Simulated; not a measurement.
# Run report: In23GeSb24, geometry relaxation (part 1 of 3)

In23GeSb24 (defect cell, 48 atoms in the cell), computed with DFT PBE, scalar-relativistic, plane waves, PAW, spin-polarised.

The structure derives from a Materials Project entry.

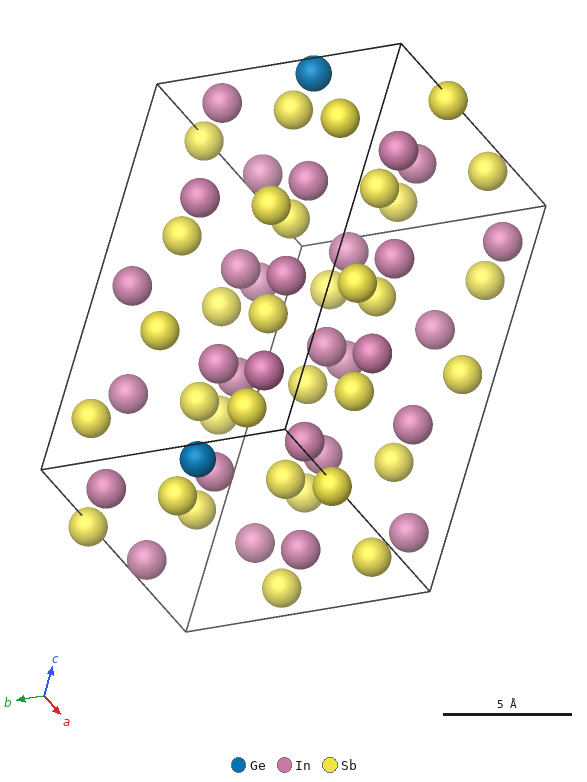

The starting structure (spheres-only view of the cell of the calculation, seen at an oblique angle).

## The input
```yaml
crystal:
  lattice:
    - [0.0, 8.005246, 7.616298]
    - [0.0, -8.005246, 7.616298]
    - [13.875285, 0.0, -7.616298]
  atoms:
    - { symbol: Ge, position: [0.0813748205, 0.4056492057, -0.000914375], spin: 0.5 }
    - { symbol: In, position: [0.578134, 0.910015, 0.0] }
    - { symbol: In, position: [0.411467, 0.243348, 0.166667] }
    - { symbol: In, position: [0.911467, 0.743348, 0.166667] }
    - { symbol: In, position: [0.744801, 0.076682, 0.333333] }
    - { symbol: In, position: [0.244801, 0.576682, 0.333333] }
    - { symbol: In, position: [0.078134, 0.910015, 0.5] }
    - { symbol: In, position: [0.578134, 0.410015, 0.5] }
    - { symbol: In, position: [0.411467, 0.743348, 0.666667] }
    - { symbol: In, position: [0.911467, 0.243348, 0.666667] }
    - { symbol: In, position: [0.744801, 0.576682, 0.833333] }
    - { symbol: In, position: [0.244801, 0.076682, 0.833333] }
    - { symbol: In, position: [0.660015, 0.328134, 0.0] }
    - { symbol: In, position: [0.160015, 0.828134, 0.0] }
    - { symbol: In, position: [0.993348, 0.161467, 0.166667] }
    - { symbol: In, position: [0.493348, 0.661467, 0.166667] }
    - { symbol: In, position: [0.326682, 0.994801, 0.333333] }
    - { symbol: In, position: [0.826682, 0.494801, 0.333333] }
    - { symbol: In, position: [0.660015, 0.828134, 0.5] }
    - { symbol: In, position: [0.160015, 0.328134, 0.5] }
    - { symbol: In, position: [0.993348, 0.661467, 0.666667] }
    - { symbol: In, position: [0.493348, 0.161467, 0.666667] }
    - { symbol: In, position: [0.326682, 0.494801, 0.833333] }
    - { symbol: In, position: [0.826682, 0.994801, 0.833333] }
    - { symbol: Sb, position: [0.763676, 0.098175, 0.0] }
    - { symbol: Sb, position: [0.2631906991, 0.5981720657, 0.0010433184], spin: 0.5 }
    - { symbol: Sb, position: [0.097009, 0.931508, 0.166667] }
    - { symbol: Sb, position: [0.597009, 0.431508, 0.166667] }
    - { symbol: Sb, position: [0.430343, 0.764842, 0.333333] }
    - { symbol: Sb, position: [0.930343, 0.264842, 0.333333] }
    - { symbol: Sb, position: [0.763676, 0.598175, 0.5] }
    - { symbol: Sb, position: [0.263676, 0.098175, 0.5] }
    - { symbol: Sb, position: [0.097009, 0.431508, 0.666667] }
    - { symbol: Sb, position: [0.597009, 0.931508, 0.666667] }
    - { symbol: Sb, position: [0.430343, 0.264842, 0.833333] }
    - { symbol: Sb, position: [0.930343, 0.764842, 0.833333] }
    - { symbol: Sb, position: [0.348175, 0.013676, 0.0] }
    - { symbol: Sb, position: [0.8499048651, 0.51833043, 0.0001008106], spin: 0.5 }
    - { symbol: Sb, position: [0.681508, 0.847009, 0.166667] }
    - { symbol: Sb, position: [0.1831944639, 0.3459441967, 0.1691166573], spin: 0.5 }
    - { symbol: Sb, position: [0.014842, 0.680343, 0.333333] }
    - { symbol: Sb, position: [0.514842, 0.180343, 0.333333] }
    - { symbol: Sb, position: [0.348175, 0.513676, 0.5] }
    - { symbol: Sb, position: [0.848175, 0.013676, 0.5] }
    - { symbol: Sb, position: [0.681508, 0.347009, 0.666667] }
    - { symbol: Sb, position: [0.181508, 0.847009, 0.666667] }
    - { symbol: Sb, position: [0.0193973059, 0.1816807211, 0.8335218502], spin: 0.5 }
    - { symbol: Sb, position: [0.514842, 0.680343, 0.833333] }
magnetization:
  spin_polarized: true
basis:
  ecutwfc: 420
  fft_grid_basis: typed
kpoints:
  mp_grid: { grid: [1, 1, 1] }
hamiltonian:
  xc: pbe
  pseudopotentials: { kind: paw }
scf:
  occupations: { method: gaussian, width: 0.05 }
output:
  forces: true
  stress: false
  eigenvalues: false
  bader: false
  write_density: false
  volumetric_format: npy
  populations: true
relax:
  adjacent_minimum: "off"
  max_steps: 30
  f_tol: 0.05
```

Launch command:
```bash
dft run input.yaml --threads 8 --pin off --max-ram 16384MiB --backend cpu --events-out ev --progress --plain --runs-dir out
```

## Output
```
settings of this run that can trade accuracy for cost: output.eigenvalues: false. Do not mix this run's numbers with those of runs without the same settings; the input reference describes each key
Engine: dft, aarch64-unknown-linux-gnu
Pseudopotentials: kind: paw
Pseudopotential: Ge, paw, valence charge 14, recommended cutoff 420 eV (normal), Ge.paw
Pseudopotential: In, paw, valence charge 13, recommended cutoff 420 eV (normal), In.paw
Pseudopotential: Sb, paw, valence charge 15, recommended cutoff 420 eV (normal), Sb.paw
Functional definition: PBE
  parameter kappa = 0.804
  parameter beta = 0.06672455060314922
  exchange = pbe_x(kappa = kappa, mu = beta*pi^2/3)
  correlation = pbe_c(beta = beta)
Crystal: 48 atoms, lattice volume = 1691.962 Å³
Basis set: ecut = 420 eV, 33113 PW (Γ), exchange–correlation on 150×150×216 points (8 copies of the dense FFT grid, shifted against one another)
Bands: 406, of which v1, the nominal top of the filled ones, is band 337 counted from 1 (336 counted from 0)
Symmetry: 1 space group operations
Space group: P1 (ITA 1), of the structure as read, at distance tolerance 1.2e-4 Å
Magnetic group: BNS 1.1 (UNI 1), of the structure as read, at distance tolerance 1.2e-4 Å
k-points: 1
Non-local potential: Ge, projectors of the file, l = 0: 2, l = 1: 2, l = 2: 3, l = 3: 1
Non-local potential: In, projectors of the file, l = 0: 2, l = 1: 2, l = 2: 2, l = 3: 2
Non-local potential: Sb, projectors of the file, l = 0: 2, l = 1: 2, l = 2: 2, l = 3: 2
PAW form: soft (Blöchl's): semilocal exchange-correlation on the pseudo side does not see the compensation charge
PAW one-centre angular grid: Ge, 590 points (default); XC on 64 Gauss nodes
PAW one-centre angular grid: In, 590 points (default); XC on 64 Gauss nodes
PAW one-centre angular grid: Sb, 590 points (default); XC on 64 Gauss nodes
Initial density: superposition of atomic densities (chi_scale 0.1, normalization cell)
Starting moments: Σ|m| = 2.5 μB on 5 of 48 sites
Initial wavefunctions: pseudopotential atomic-orbital guess
Functional: x = pbe(κ = 0.804, μ = 0.2195149727645171), c = pbe(β = 0.06672455060314922)
iter 1 solved again at ethr=1.56e-3 eV; its pass at ethr=3.10e-3 eV (dr2=1.05e1 eV) is discarded
SCF iter   1: F=—  HF=-288679.002569 eV  |F-HF|=—  |Δ(HF+E_count)|=         —  Δρ=1.41e-2 (↑1.40e-2 ↓1.41e-2)  dr2=1.05e1  dr2_m=1.25e0  M=0.357 μB ∫|m|=0.463 μB  β_m=0.30  ethr=1.56e-3  ⟨swp⟩=3.0  Hψ=4260  notcnv=0
preconditioner: auto → Resta (q_TF=auto, 2.340 Å⁻¹)  ε∞=3.1  [insulator: Δε(μ)=0.273 eV  Ē_g=12.701 eV  σ=0.050 eV  W_gap=0.55  n_scr=362 (ndim 8)  ℏωp=18.6 eV  f_vac=0.038  D(μ)=33.01/eV (n_scr^D=192)  ε∞_Penn≈3.1]
spin=Collinear: Resta preconditioning applied to the charge; magnetization (m = ρ↑ − ρ↓) channel mixes plain (no charge-response kernel on spin).
SCF iter   2: F=—  HF=-288677.787160 eV  |F-HF|=—  |Δ(HF+E_count)|=    1.22e0  Δρ=1.04e-2 (↑1.02e-2 ↓1.04e-2)  dr2=5.23e0  dr2_m=6.22e-1  M=0.294 μB ∫|m|=0.387 μB  β_m=0.30  ethr=1.56e-3  ⟨swp⟩=2.0  Hψ=950  notcnv=0
SCF iter   3: F=—  HF=-288677.242735 eV  |F-HF|=—  |Δ(HF+E_count)|=   5.44e-1  Δρ=5.38e-3 (↑5.16e-3 ↓5.38e-3)  dr2=5.83e-1  dr2_m=3.10e-1  M=0.258 μB ∫|m|=0.328 μB  β_m=0.30  ethr=7.78e-4  ⟨swp⟩=6.0  Hψ=1516  notcnv=0
SCF iter   4: F=—  HF=-288677.197086 eV  |F-HF|=—  |Δ(HF+E_count)|=   4.56e-2  Δρ=3.27e-3 (↑3.25e-3 ↓3.27e-3)  dr2=8.44e-2  dr2_m=1.54e-1  M=0.218 μB ∫|m|=0.285 μB  β_m=0.30  ethr=8.67e-5  ⟨swp⟩=2.0  Hψ=1370  notcnv=0  defer=126
SCF iter   5: F=—  HF=-288677.232517 eV  |F-HF|=—  |Δ(HF+E_count)|=   3.54e-2  Δρ=2.31e-3 (↑2.27e-3 ↓2.31e-3)  dr2=2.32e-2  dr2_m=7.67e-2  M=0.193 μB ∫|m|=0.249 μB  β_m=0.30  ethr=1.25e-5  ⟨swp⟩=2.0  Hψ=788  notcnv=0  defer=126
SCF iter   6: F=—  HF=-288677.252112 eV  |F-HF|=—  |Δ(HF+E_count)|=   1.96e-2  Δρ=1.61e-3 (↑1.59e-3 ↓1.61e-3)  dr2=6.97e-3  dr2_m=3.82e-2  M=0.172 μB ∫|m|=0.220 μB  β_m=0.30  ethr=3.44e-6  ⟨swp⟩=2.0  Hψ=853  notcnv=0  defer=126
SCF iter   7: F=—  HF=-288677.264949 eV  |F-HF|=—  |Δ(HF+E_count)|=   1.28e-2  Δρ=1.12e-3 (↑1.12e-3 ↓1.11e-3)  dr2=9.69e-4  dr2_m=1.90e-2  M=0.154 μB ∫|m|=0.196 μB  β_m=0.30  ethr=1.04e-6  ⟨swp⟩=3.0  Hψ=1368  notcnv=0  defer=126
Mixer restart at iter 7: flushing history
spin-set hold released at iteration 7 (site moments contracting): the magnetisation degrees of freedom join the quasi-Newton model from the next iteration; the mixer history was flushed
SCF iter   8: F=—  HF=-288677.266918 eV  |F-HF|=—  |Δ(HF+E_count)|=   1.97e-3  Δρ=7.91e-4 (↑7.91e-4 ↓7.84e-4)  dr2=5.75e-4  dr2_m=9.50e-3  M=0.139 μB ∫|m|=0.175 μB  β_m=0.65  ethr=1.44e-7  ⟨swp⟩=2.0  Hψ=952  notcnv=0  defer=126
SCF iter   9: F=—  HF=-288677.269719 eV  |F-HF|=—  |Δ(HF+E_count)|=   2.80e-3  Δρ=3.36e-5 (↑3.14e-5 ↓3.36e-5)  dr2=6.51e-5  dr2_m=1.09e-5  M=0.083 μB ∫|m|=0.101 μB  β_m=0.82  ethr=8.54e-8  ⟨swp⟩=2.0  Hψ=1122  notcnv=0  defer=126
SCF iter  10: F=—  HF=-288677.269874 eV  |F-HF|=—  |Δ(HF+E_count)|=   1.55e-4  Δρ=2.17e-5 (↑2.07e-5 ↓2.17e-5)  dr2=3.27e-5  dr2_m=5.03e-6  M=0.064 μB ∫|m|=0.077 μB  β_m=0.91  ethr=9.29e-9  ⟨swp⟩=3.0  Hψ=1928  notcnv=0
SCF iter  11: F=—  HF=-288677.269936 eV  |F-HF|=—  |Δ(HF+E_count)|=   6.18e-5  Δρ=1.48e-5 (↑1.33e-5 ↓1.48e-5)  dr2=1.58e-5  dr2_m=2.42e-6  M=0.047 μB ∫|m|=0.056 μB  β_m=0.95  ethr=4.86e-9  ⟨swp⟩=3.0  Hψ=1924  notcnv=0
SCF iter  12: F=—  HF=-288677.269957 eV  |F-HF|=—  |Δ(HF+E_count)|=   2.17e-5  Δρ=8.64e-6 (↑8.34e-6 ↓8.64e-6)  dr2=2.91e-6  dr2_m=9.74e-7  M=0.030 μB ∫|m|=0.035 μB  β_m=0.98  ethr=2.35e-9  ⟨swp⟩=3.0  Hψ=1686  notcnv=0
SCF iter  13: F=-288677.269964 eV  HF=-288677.269964 eV  |F-HF|=3.70e-7  |Δ(HF+E_count)|=   6.69e-6  Δρ=4.92e-6 (↑4.82e-6 ↓4.92e-6)  dr2=1.15e-6  dr2_m=3.46e-7  M=0.018 μB ∫|m|=0.021 μB  ethr=4.32e-10  ⟨swp⟩=3.0  Hψ=1618  notcnv=0
WARN: the starting moments were not kept: the SCF closed with an absolute magnetisation of 2.1e-2 μB, where they sum to 2.5 μB in size (5 sites). That is at most 0.1 of that sum. Measured as dr2_m measures the in/out step, that magnetisation stands 2.6e-6 eV from none, at or under the dr2_threshold of 6.3e-5 eV: it is no larger than a step whose dr2_m would equal this threshold. The system may hold no moment; this SCF shows only that its start led to no more than that. To try another start: raise the starting moments (crystal.atoms[].spin, magnetization.per_species, magnetization.initial_magnetization, or on a non-collinear deck that types none of these the spinor_matrix: blocks that start its atoms; where the total moment is fixed, keep their sum and leave initial_magnetization as it is; typed ones take the place of any that the run laid by itself, positive ones on a crystal's lanthanoids without a Hubbard term where scf.initial_density.shell_occupations: [] is typed) or, if the notice of its spin-set hold's release reads "site moments contracting" or "site moments show no strong build", lengthen the hold (scf.mixing.spin_hold: { on: { confirm: 4 } }). Each may lead to a state that holds a moment. A second SCF, from the converged charge density, with the starting moments and any scf.initial_density.shell_occupations laid on it anew, would have followed, and was not run: the deck does not ask for one (magnetization.retry_lost_moments is false, the default). To let it run, set magnetization.retry_lost_moments: true and run the deck again, where that key's refused combinations let it; where memory then withholds it, that run's warning says so.
SCF 1 converged in 13 iterations: F = -288677.269964 eV  dr2 = 1.15e-6
  greatest PAW one-centre occupation: 0.998 electrons in one spin orbital (limit 2), on the Ge atom at site 0 (counted from 0), in its partial waves of l = 2
relax step   1: F+E_penalty+E_count = -288677.26996371 eV  Δ(F+E_penalty+E_count) = +0.000e0 eV  max|allowed force component| = 1.040e0 eV/Å  Δτ_max = 0.0000 Å  (13 SCF iters, dr2 threshold 6.25e-5 eV, accepted)
Initial density: handed on by an earlier stage of this run
Starting moments: Σ|m| = 2.5 μB on 5 of 48 sites; this step starts from the density that it was given
Initial wavefunctions: those handed on with the density
iter 1 solved again at ethr=1.67e-5 eV; its pass at ethr=3.10e-3 eV (dr2=1.12e-1 eV) is discarded
SCF iter   1: F=—  HF=-288677.445845 eV  |F-HF|=—  |Δ(HF+E_count)|=         —  Δρ=3.58e-3 (↑2.60e-3 ↓3.58e-3)  dr2=1.16e-1  dr2_m=1.27e-1  M=0.007 μB ∫|m|=0.080 μB  β_m=0.30  ethr=1.67e-5  ⟨swp⟩=2.0  Hψ=2788  notcnv=0  defer=126
preconditioner: auto → Resta (q_TF=auto, 2.340 Å⁻¹)  ε∞=3.0  [insulator: Δε(μ)=0.196 eV  Ē_g=12.993 eV  σ=0.050 eV  W_gap=0.58  n_scr=362 (ndim 8)  ℏωp=18.6 eV  f_vac=0.103  D(μ)=30.88/eV (n_scr^D=172)  ε∞_Penn≈3.0]
spin=Collinear: Resta preconditioning applied to the charge; magnetization (m = ρ↑ − ρ↓) channel mixes plain (no charge-response kernel on spin).
SCF iter   2: F=—  HF=-288677.469785 eV  |F-HF|=—  |Δ(HF+E_count)|=   2.39e-2  Δρ=2.50e-3 (↑1.88e-3 ↓2.50e-3)  dr2=4.28e-2  dr2_m=6.41e-2  M=0.007 μB ∫|m|=0.066 μB  β_m=0.61  ethr=1.67e-5  ⟨swp⟩=2.0  Hψ=1093  notcnv=0  defer=126
SCF iter   3: F=—  HF=-288677.504654 eV  |F-HF|=—  |Δ(HF+E_count)|=   3.49e-2  Δρ=3.07e-4 (↑2.52e-4 ↓3.07e-4)  dr2=5.23e-3  dr2_m=7.43e-4  M=0.006 μB ∫|m|=0.020 μB  β_m=0.61  ethr=6.36e-6  ⟨swp⟩=2.0  Hψ=1360  notcnv=0  defer=126
SCF iter   4: F=—  HF=-288677.504754 eV  |F-HF|=—  |Δ(HF+E_count)|=   9.96e-5  Δρ=6.71e-5 (↑6.71e-5 ↓5.97e-5)  dr2=5.31e-4  dr2_m=1.21e-5  M=0.005 μB ∫|m|=0.011 μB  β_m=0.64  ethr=7.77e-7  ⟨swp⟩=2.0  Hψ=1240  notcnv=0  defer=126
SCF iter   5: F=—  HF=-288677.504817 eV  |F-HF|=—  |Δ(HF+E_count)|=   6.26e-5  Δρ=2.97e-5 (↑2.97e-5 ↓2.83e-5)  dr2=1.07e-4  dr2_m=2.69e-6  M=0.004 μB ∫|m|=0.007 μB  β_m=0.71  ethr=7.89e-8  ⟨swp⟩=2.0  Hψ=1303  notcnv=0  defer=126
SCF iter   6: F=-288677.504842 eV  HF=-288677.504848 eV  |F-HF|=5.35e-6  |Δ(HF+E_count)|=   3.12e-5  Δρ=1.22e-5 (↑1.21e-5 ↓1.22e-5)  dr2=2.47e-5  dr2_m=4.39e-7  M=0.003 μB ∫|m|=0.004 μB  ethr=1.00e-8  ⟨swp⟩=1.5  Hψ=1767  notcnv=0
the starting moments were not kept: the SCF closed with an absolute magnetisation of 4.3e-3 μB, where they sum to 2.5 μB in size (5 sites). That is at most 0.1 of that sum. Measured as dr2_m measures the in/out step, that magnetisation stands 8.8e-8 eV from none, at or under the dr2_threshold of 6.8e-5 eV: it is no larger than a step whose dr2_m would equal this threshold.
SCF 2 converged in 6 iterations: F = -288677.504842 eV  dr2 = 2.47e-5
relax step   2: F+E_penalty+E_count = -288677.50484233 eV  Δ(F+E_penalty+E_count) = -2.349e-1 eV  max|allowed force component| = 4.305e-1 eV/Å  Δτ_max = 0.1949 Å  (6 SCF iters, dr2 threshold 6.75e-5 eV, accepted)
```

Cost: the run behind this (48 atoms in its input) took 2 min (wall time) on 8 threads of Arm Neoverse N1, with a peak memory of 3.7 GiB. The host was shared, and the program was a development build.
